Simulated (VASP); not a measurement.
## Efg calculation of Si8BrO15 (charge +1) (part 1 of 3)

Si8BrO15 (defect cell, 24 atoms in the cell, total charge +1), computed with Kohn-Sham DFT of a periodic cell, PBE, VASP PAW PBE potentials, recommended, no spin polarisation (VASP 6.6.1).

The structure derives from an entry of the Crystallography Open Database. It belongs to a series of runs on one base structure; here: Br on a O site, charge +1, host positions.

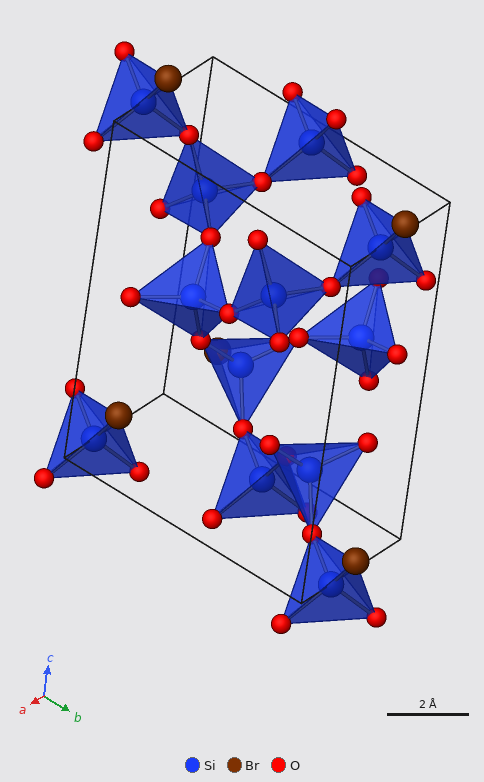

The structure as given in the input (polyhedral view of the reduced cell, seen slightly off an axis; polyhedra are completed across the faces of the cell).

**INCAR**
```
PREC     = Accurate       # precision mode
ENCUT    = 520            # plane-wave cutoff, eV
EDIFF    = 1E-8           # SCF threshold, eV
ISMEAR   = -1             # smearing method
SIGMA    = 0.01           # smearing width, eV
LREAL    = Auto         
LASPH    = T              # aspherical terms in the spheres
NELM     = 100            # most SCF steps
ALGO     = Fast           # electronic algorithm
ISIF     = 2              # what is computed and relaxed
LWAVE    = F              # write WAVECAR
LCHARG   = F              # write CHGCAR
GGA      = PE             # functional
LEFG     = T            
NELECT   = 128.0        
NBANDS   = 82             # bands
```

**KPOINTS**
```
Automatic mesh
0
Gamma
  3 3 3
```

**POSCAR**
```
Si8BrO15
1.0
    0.0000000000      4.9820000000      6.9630000000
    4.9820000000      0.0000000000      6.9630000000
    4.9820000000      4.9820000000      0.0000000000
Si Br O
8 1 15
Direct
    0.0000000000      0.0000000000      0.2989700000
    0.5000000000      0.5000000000      0.7989700000
    0.4239700000      0.8260300000      0.3750000000
    0.9239700000      0.3260300000      0.8750000000
    0.2500000000      0.2500000000      0.4510300000
    0.7500000000      0.7500000000      0.9510300000
    0.0760300000      0.6739700000      0.1250000000
    0.5760300000      0.1739700000      0.6250000000
    0.0208550000      0.1572750000      0.0826150000
    0.5208550000      0.6572750000      0.5826150000
    0.3857450000      0.0423850000      0.3541450000
    0.8857450000      0.5423850000      0.8541450000
    0.4072750000      0.2708550000      0.4892550000
    0.9072750000      0.7708550000      0.9892550000
    0.2923850000      0.6357450000      0.9677250000
    0.7923850000      0.1357450000      0.4677250000
    0.1142550000      0.4576150000      0.2822750000
    0.6142550000      0.9576150000      0.7822750000
    0.0927250000      0.2291450000      0.6673850000
    0.5927250000      0.7291450000      0.1673850000
    0.2076150000      0.8642550000      0.3958550000
    0.7076150000      0.3642550000      0.8958550000
    0.4791450000      0.3427250000      0.7607450000
    0.9791450000      0.8427250000      0.2607450000
```

Launched with:
```bash
cat potpaw_PBE.64/Si/POTCAR potpaw_PBE.64/Br/POTCAR potpaw_PBE.64/O/POTCAR > POTCAR
mpirun -np 1 vasp_std > vasp.out
```

**OSZICAR**
```
N       E                     dE             d eps       ncg     rms          rms(c)
DAV:   1     0.908241777334E+03    0.90824E+03   -0.65887E+04  2304   0.143E+03
DAV:   2    -0.121046732745E+03   -0.10293E+04   -0.10021E+04  2896   0.334E+02
DAV:   3    -0.193067260262E+03   -0.72021E+02   -0.71694E+02  2760   0.960E+01
DAV:   4    -0.194179678001E+03   -0.11124E+01   -0.11097E+01  2800   0.129E+01
DAV:   5    -0.194204841394E+03   -0.25163E-01   -0.25141E-01  2728   0.185E+00    0.434E+01
RMM:   6    -0.168219522059E+03    0.25985E+02   -0.94987E+01  2668   0.312E+01    0.203E+01
RMM:   7    -0.168508499436E+03   -0.28898E+00   -0.13814E+01  2760   0.103E+01    0.960E+00
RMM:   8    -0.168344287111E+03    0.16421E+00   -0.13742E+00  2769   0.464E+00    0.273E+00
RMM:   9    -0.168384502504E+03   -0.40215E-01   -0.41583E-01  2795   0.233E+00    0.119E+00
RMM:  10    -0.168397164232E+03   -0.12662E-01   -0.20189E-01  2776   0.137E+00    0.746E-01
RMM:  11    -0.168392278408E+03    0.48858E-02   -0.53618E-02  2747   0.814E-01    0.203E-01
RMM:  12    -0.168392387785E+03   -0.10938E-03   -0.89808E-03  2968   0.258E-01    0.153E-01
RMM:  13    -0.168392307862E+03    0.79923E-04   -0.12887E-03  2921   0.107E-01    0.965E-02
RMM:  14    -0.168392282441E+03    0.25421E-04   -0.14990E-04  2833   0.410E-02    0.472E-02
RMM:  15    -0.168392255483E+03    0.26958E-04   -0.36114E-04  2765   0.624E-02    0.289E-02
RMM:  16    -0.168392255603E+03   -0.11921E-06   -0.26943E-05  2777   0.188E-02    0.790E-03
RMM:  17    -0.168392256407E+03   -0.80456E-06   -0.84184E-06  2975   0.826E-03    0.191E-02
RMM:  18    -0.168392255807E+03    0.60038E-06   -0.27427E-06  2758   0.558E-03    0.444E-03
RMM:  19    -0.168392255893E+03   -0.86697E-07   -0.45986E-07  2775   0.255E-03    0.445E-03
RMM:  20    -0.168392255945E+03   -0.51106E-07   -0.15450E-07  2630   0.126E-03    0.126E-03
RMM:  21    -0.168392255940E+03    0.49295E-08   -0.73658E-08  2540   0.954E-04
   1 F= -.16839226E+03 E0= -.16839226E+03  d E =-.636649E-15
```

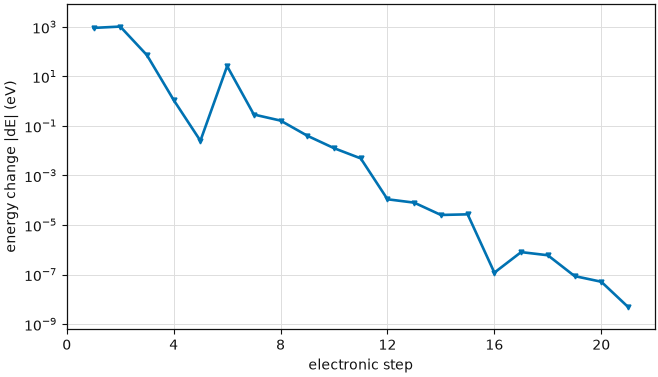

Convergence of the self-consistent field: energy change |dE| against the electronic step. It takes 21 electronic steps. The density is held fixed in the first few steps, and dE rises again when its update begins.

**Parts of OUTCAR**
```
PREC = Accurate
   ENCUT = 520
   EDIFF = 1E-8
   ISMEAR = -1
   LREAL = Auto
   LASPH = T
   NELM = 100
   ISIF = 2
   GGA = PE
   NELECT = 128.0

 ion  position               nearest neighbor table
   1  0.000  0.000  0.299-  24 1.60   9 1.60  21 1.61  16 1.61   3 3.08   4 3.08   7 3.08   8 3.08

   2  0.500  0.500  0.799-  23 1.60  10 1.60  22 1.61  15 1.61   3 3.08   4 3.08   7 3.08   8 3.08

   3  0.424  0.826  0.375-  11 1.60  21 1.60  20 1.61  10 1.61   1 3.08   2 3.08   5 3.08   6 3.08

   4  0.924  0.326  0.875-  12 1.60  22 1.60  19 1.61   9 1.61   1 3.08   2 3.08   5 3.08   6 3.08

   5  0.250  0.250  0.451-  13 1.60  19 1.60  11 1.61  17 1.61   3 3.08   4 3.08   7 3.08   8 3.08

   6  0.750  0.750  0.951-  14 1.60  20 1.60  12 1.61  18 1.61   3 3.08   4 3.08   7 3.08   8 3.08

   7  0.076  0.674  0.125-  15 1.60  17 1.60  14 1.61  24 1.61   1 3.08   2 3.08   5 3.08   6 3.08

   8  0.576  0.174  0.625-  16 1.60  18 1.60  13 1.61  23 1.61   1 3.08   2 3.08   5 3.08   6 3.08

   9  0.021  0.157  0.083-   1 1.60   4 1.61
  10  0.521  0.657  0.583-   2 1.60   3 1.61
  11  0.386  0.042  0.354-   3 1.60   5 1.61
  12  0.886  0.542  0.854-   4 1.60   6 1.61
  13  0.407  0.271  0.489-   5 1.60   8 1.61
  14  0.907  0.771  0.989-   6 1.60   7 1.61
  15  0.292  0.636  0.968-   7 1.60   2 1.61
  16  0.792  0.136  0.468-   8 1.60   1 1.61
  17  0.114  0.458  0.282-   7 1.60   5 1.61
  18  0.614  0.958  0.782-   8 1.60   6 1.61
  19  0.093  0.229  0.667-   5 1.60   4 1.61
  20  0.593  0.729  0.167-   6 1.60   3 1.61
  21  0.208  0.864  0.396-   3 1.60   1 1.61
  22  0.708  0.364  0.896-   4 1.60   2 1.61
  23  0.479  0.343  0.761-   2 1.60   8 1.61
  24  0.979  0.843  0.261-   1 1.60   7 1.61

  LATTYP: Found a body centered tetragonal cell.
 ALAT       =     7.0456119677
 C/A-ratio  =     1.9765493847

  Lattice vectors:

 A1 = (  -4.9820000000,   0.0000000000,   6.9630000000)
 A2 = (   4.9820000000,   0.0000000000,   6.9630000000)
 A3 = (   0.0000000000,   4.9820000000,  -6.9630000000)

Analysis of symmetry for initial positions (statically):
=====================================================================
 Subroutine PRICEL returns:
 Original cell was already a primitive cell.

 Routine SETGRP: Setting up the symmetry group for a
 body centered tetragonal supercell.

 Subroutine GETGRP returns: Found  1 space group operations
 (whereof  1 operations were pure point group operations)
 out of a pool of 16 trial point group operations.

The static configuration has the point symmetry C_1 .

Analysis of symmetry for dynamics (positions and initial velocities):
=====================================================================
 Subroutine PRICEL returns:
 Original cell was already a primitive cell.

 Routine SETGRP: Setting up the symmetry group for a
 body centered tetragonal supercell.

 Subroutine GETGRP returns: Found  1 space group operations
 (whereof  1 operations were pure point group operations)
 out of a pool of 16 trial point group operations.

The dynamic configuration has the point symmetry C_1 .

 Subroutine INISYM returns: Found  1 space group operations
 (whereof  1 operations are pure point group operations),
 and found     1 'primitive' translations

----------------------------------------------------------------------------------------

                                     Primitive cell

  volume of cell :     345.6478

  direct lattice vectors                    reciprocal lattice vectors
     0.000000000  4.982000000  6.963000000    -0.100361301  0.100361301  0.071808129
     4.982000000  0.000000000  6.963000000     0.100361301 -0.100361301  0.071808129
     4.982000000  4.982000000  0.000000000     0.100361301  0.100361301 -0.071808129

  length of vectors
     8.561757588  8.561757588  7.045611968     0.159063474  0.159063474  0.159063474

  position of ions in fractional coordinates (direct lattice)
     0.000000000  0.000000000  0.298970000
     0.500000000  0.500000000  0.798970000
     0.423970000  0.826030000  0.375000000
     0.923970000  0.326030000  0.875000000
     0.250000000  0.250000000  0.451030000
     0.750000000  0.750000000  0.951030000
     0.076030000  0.673970000  0.125000000
     0.576030000  0.173970000  0.625000000
     0.020855000  0.157275000  0.082615000
     0.520855000  0.657275000  0.582615000
     0.385745000  0.042385000  0.354145000
     0.885745000  0.542385000  0.854145000
     0.407275000  0.270855000  0.489255000
     0.907275000  0.770855000  0.989255000
     0.292385000  0.635745000  0.967725000
     0.792385000  0.135745000  0.467725000
     0.114255000  0.457615000  0.282275000
     0.614255000  0.957615000  0.782275000
     0.092725000  0.229145000  0.667385000
     0.592725000  0.729145000  0.167385000
     0.207615000  0.864255000  0.395855000
     0.707615000  0.364255000  0.895855000
     0.479145000  0.342725000  0.760745000
     0.979145000  0.842725000  0.260745000

  ion indices of the primitive-cell ions
   primitive index   ion index
                 1           1
                 2           2
                 3           3
                 4           4
                 5           5
                 6           6
                 7           7
                 8           8
                 9           9
                10          10
                11          11
                12          12
                13          13
                14          14
                15          15
                16          16
                17          17
                18          18
                19          19
                20          20
                21          21
                22          22
                23          23
                24          24

----------------------------------------------------------------------------------------

 KPOINTS: Automatic mesh

Automatic generation of k-mesh.
 Grid dimensions read from file:
 generate k-points for:    3    3    3

 Generating k-lattice:

  Cartesian coordinates                     Fractional coordinates (reciprocal lattice)
    -0.033453767  0.033453767  0.023936043     0.333333333  0.000000000  0.000000000
     0.033453767 -0.033453767  0.023936043     0.000000000  0.333333333  0.000000000
     0.033453767  0.033453767 -0.023936043     0.000000000  0.000000000  0.333333333

  Length of vectors
     0.053021158  0.053021158  0.053021158

  Shift w.r.t. Gamma in fractional coordinates (k-lattice)
     0.000000000  0.000000000  0.000000000

 Subroutine IBZKPT returns following result:
 ===========================================

 Found     14 irreducible k-points:

 Following reciprocal coordinates:
            Coordinates               Weight
  0.000000  0.000000  0.000000      1.000000
  0.333333  0.000000  0.000000      2.000000
  0.000000  0.000000 -0.333333      2.000000
  0.000000  0.333333  0.000000      2.000000
  0.333333  0.333333  0.333333      2.000000
  0.333333  0.333333  0.000000      2.000000
 -0.333333  0.333333  0.000000      2.000000
  0.333333  0.333333 -0.333333      2.000000
  0.333333  0.000000  0.333333      2.000000
  0.000000 -0.333333 -0.333333      2.000000
 -0.333333  0.000000  0.333333      2.000000
  0.000000 -0.333333  0.333333      2.000000
 -0.333333  0.333333 -0.333333      2.000000
  0.333333 -0.333333 -0.333333      2.000000
   k-points           NKPTS =     14   k-points in BZ     NKDIM =     14   number of bands    NBANDS=     82
   number of dos      NEDOS =    301   number of ions     NIONS =     24
   total plane-waves  NPLWV = 221184
   dimension x,y,z NGX =    64 NGY =   64 NGZ =   54
   dimension x,y,z NGXF=   128 NGYF=  128 NGZF=  108
   ions per type =               8   1  15
   NGX,Y,Z   is equivalent  to a cutoff of  12.43, 12.43, 12.74 a.u.
   NGXF,Y,Z  is equivalent  to a cutoff of  24.85, 24.85, 25.48 a.u.
 SYSTEM =  unknown system
   PREC   = accura    normal or accurate (medium, high low for compatibility)
   ISTART =      0    job   : 0-new  1-cont  2-samecut
   ICHARG =      2    charge: 1-file 2-atom 10-const
   ISPIN  =      1    spin polarized calculation?
   LNONCOLLINEAR =      F non collinear calculations
   LSORBIT =      F    spin-orbit coupling
   LASPH  =      T    aspherical Exc in radial PAW
   ENCUT  =  520.0 eV  38.22 Ry    6.18 a.u.  15.92 15.92 13.10*2*pi/ulx,y,z
   NELM   =    100;   NELMIN=  2; NELMDL= -5     # of ELM steps
   EDIFF  = 0.1E-07   stopping-criterion for ELM
   LREAL  =      T    real-space projection
   EDIFFG = 0.1E-06   stopping-criterion for IOM
   NSW    =      0    number of steps for IOM
   IBRION =     -1    ionic relax: 0-MD 1-quasi-New 2-CG
   NFREE  =      0    steps in history (QN), initial steepest desc. (CG)
   ISIF   =      2    stress and relaxation
   ISYM   =      2    0-nonsym 1-usesym 2-fastsym
   POTIM  = 0.5000    time-step for ionic-motion
   TEBEG  =    0.0;   TEEND  =   0.0 temperature during run
   PSTRESS=    0.0 pullay stress
   NELECT =     128.0000    total number of electrons
   NUPDOWN=      -1.0000    fix difference up-down
   EMIN   =  10.00;   EMAX   =-10.00  energy-range for DOS
   EFERMI =   0.00;   METHOD = LEGACY
   ISMEAR =    -1;   SIGMA  =   0.01  broadening in eV -4-tet -1-fermi 0-gaus
   EFERMI_NEDOS =   21; number of points for ismear=-14 and -15
   IALGO  =     68    algorithm
   IMIX   =      4    mixing-type and parameters
     AMIX     =   0.40;   BMIX     =  1.00
     AMIX_MAG =   1.60;   BMIX_MAG =  1.00
  volume/ion in A,a.u.               =      14.40        97.19
  Fermi-wavevector in a.u.,A,eV,Ry     =   1.175620  2.221599 18.804365  1.382082
  Thomas-Fermi vector in A             =   2.311997
   LORBIT       =      0    0 simple, 1 ext, 2 COOP (PROOUT), +10 PAW based schemes
   GGA     = PE    functional components
   LHFCALC =     F    Hartree Fock is set to
   AEXX    =    0.0000 exact exchange contribution
   IVDW    =     0    specifies the selected vdW correction
   LEPSILON=     F    determine dielectric tensor
   LRPA    =     F    only Hartree local field effects (RPA)
 non-spin polarized calculation
 RMM-DIIS sequential band-by-band and
```

Cost: the VASP run behind this (24 atoms in its input) took 11 min of wall time on one MPI rank of Intel Xeon Platinum 8488C (Sapphire Rapids). The machine was shared with other jobs.
